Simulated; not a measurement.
# Neighbours in SnO, shell by shell

SnO (space group P4/nmm, No. 129), with a = 3.868 Å and c = 5.085 Å. Cell and atoms were relaxed with PBE.

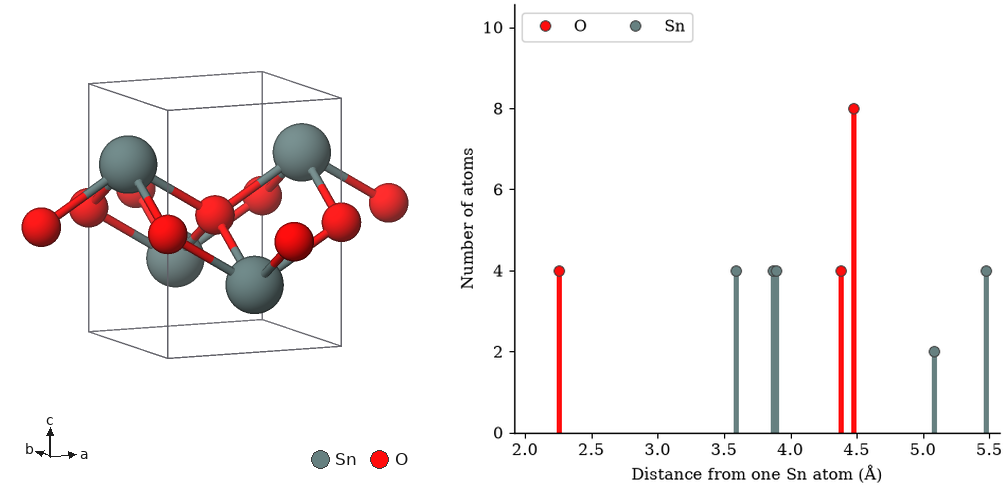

Counting outward from one Sn, the atoms come in shells: 4 O at 2.25 Å, 4 Sn at 3.59 Å, 4 Sn at 3.87 Å and 4 Sn at 3.89 Å. A pair distribution function has its peaks at these distances, each broadened by the atoms' motion. The nearest other Sn atoms lie 3.59 Å away, 1.59 times as far as the first shell.

| distance (Å) | element | atoms |
| --- | --- | --- |
| 2.255 | O | 4 |
| 3.586 | Sn | 4 |
| 3.868 | Sn | 4 |
| 3.890 | Sn | 4 |
| 4.376 | O | 4 |
| 4.477 | O | 8 |
| 5.085 | Sn | 2 |
| 5.470 | Sn | 4 |

Cost of the run (cell relaxation, PBE, SnO, 8 atoms, k-mesh 10×10×4, cutoff 420 eV): 2.8 min of wall time on 1 thread of Intel Xeon Platinum 8488C (Sapphire Rapids), shared host.
